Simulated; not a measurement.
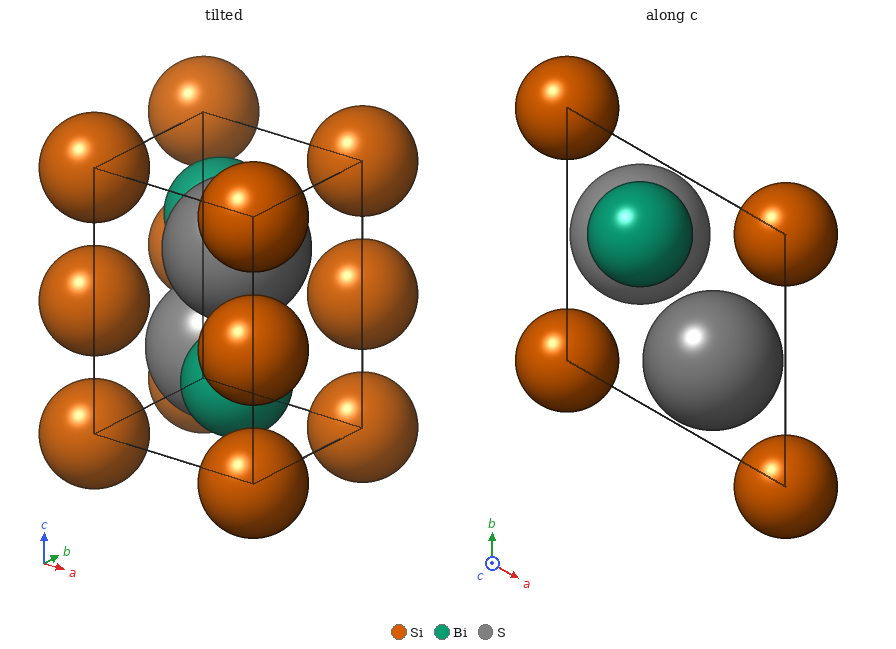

A space-filling picture of a crystal structure, seen slightly off an axis and along the c axis. The lines enclose the conventional unit cell; boundary atoms appear with their images. Cell: a = 5.37 Å, b = 5.37 Å, c = 5.44 Å, α = 90.00°, β = 90.00°, γ = 120.00°.

The initial geometry was a structure type filled with these elements by a generator (whether the compound takes this form wasn't checked). Earlier steps of the study may have refined or changed the cell and positions. The program was used for an electronic-structure calculation on it.

> Summary of the structure:

Its composition is SiBiS. The structure has P6_3/mmc (No. 194) symmetry and a primitive hexagonal lattice. Prototype: ZrBeSi type. The cell comprises 2 formula units: 2 Si, 2 Bi, 2 S. The Si atoms are each bonded to two Si in a linear arrangement at about 2.7 Å. Bi sits among five S in a distorted trigonal bipyramidal arrangement at about 2.7 to 3.1 Å. S is linked to five Bi in a distorted trigonal bipyramidal arrangement at about 2.7 to 3.1 Å.

All computed values are from the program, DFT PBE, scalar-relativistic, plane waves, PAW. Settings: a basis cut at 420 eV, the zone sampled with 12×12×8 points, Gaussian smearing of 0.1 eV, no spin polarisation.

> Does it come out as a metal, or with a gap?

A metal: bands cross the Fermi level.

> What charge does Bader's analysis assign to each element?

Si +0.02 e; Bi +0.84 e; S -0.86 e.

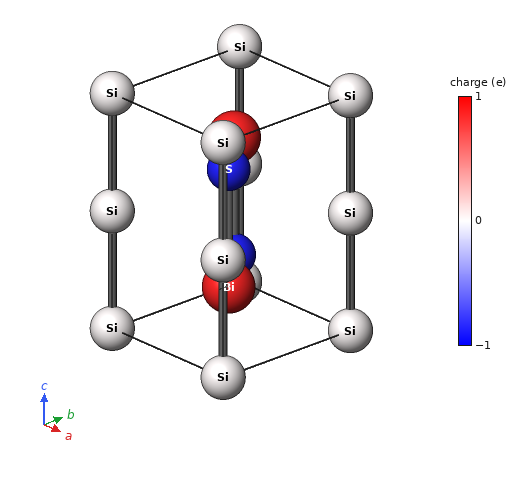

The atoms coloured by those charges. The run's cell of 6 atoms is drawn.

> Does this geometry sit at a stationary point of the energy?

Yes. All forces vanish to within 0.01 eV/Å. The pressure is 0.0 GPa, close to zero.

The PBE single point behind this (6 atoms in its input) needed 2.1 min on one thread of Arm Neoverse V1, with a peak memory of 0.78 GiB. Command: `dft run input.yaml --threads 1 --pin off --max-ram 2560MiB --backend cpu --events-out ev --progress --plain --runs-dir out`. The host was shared, so the time is rough. The program was a development build.
